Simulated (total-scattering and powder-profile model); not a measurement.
# Thermal motion in the pair distribution function of NaP₅

NaP₅ (space group Pnma, No. 62); a = 10.993 Å, b = 6.529 Å and c = 7.007 Å (computed by DFT). G(r) was computed for neutrons from the same positions with three strengths of thermal motion, and cut at Q = 30 Å⁻¹.

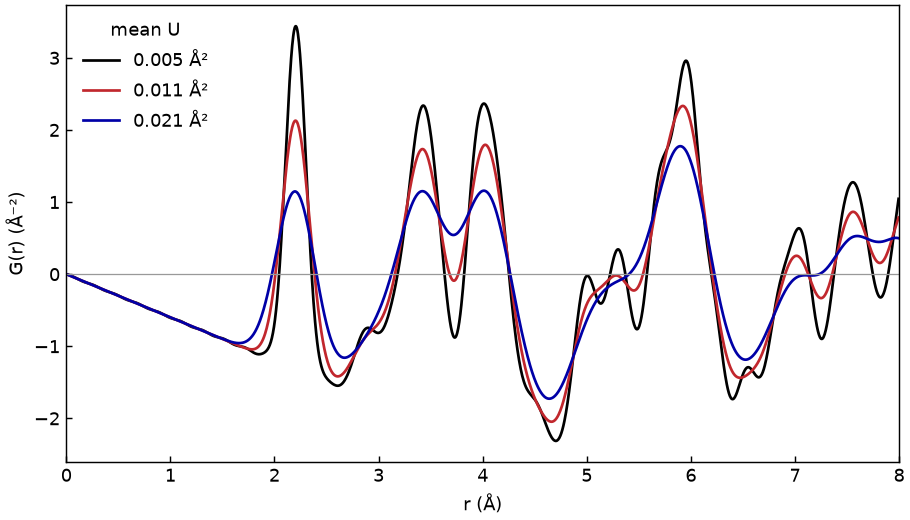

The highest peak shown, at 2.20 Å, sinks from 3.4 to 1.1 Å⁻² as the mean square displacement of the atoms (along one direction) goes from 0.005 to 0.021 Å². A pair's distance spreads by the displacements of both atoms, so its peak has the variance Uᵢ + Uⱼ; the number of pairs, and with it the area, stays. The model lets near neighbours move partly together, which keeps the first peaks sharper than the far ones. The run says nothing on whether this crystal structure is the stable one.
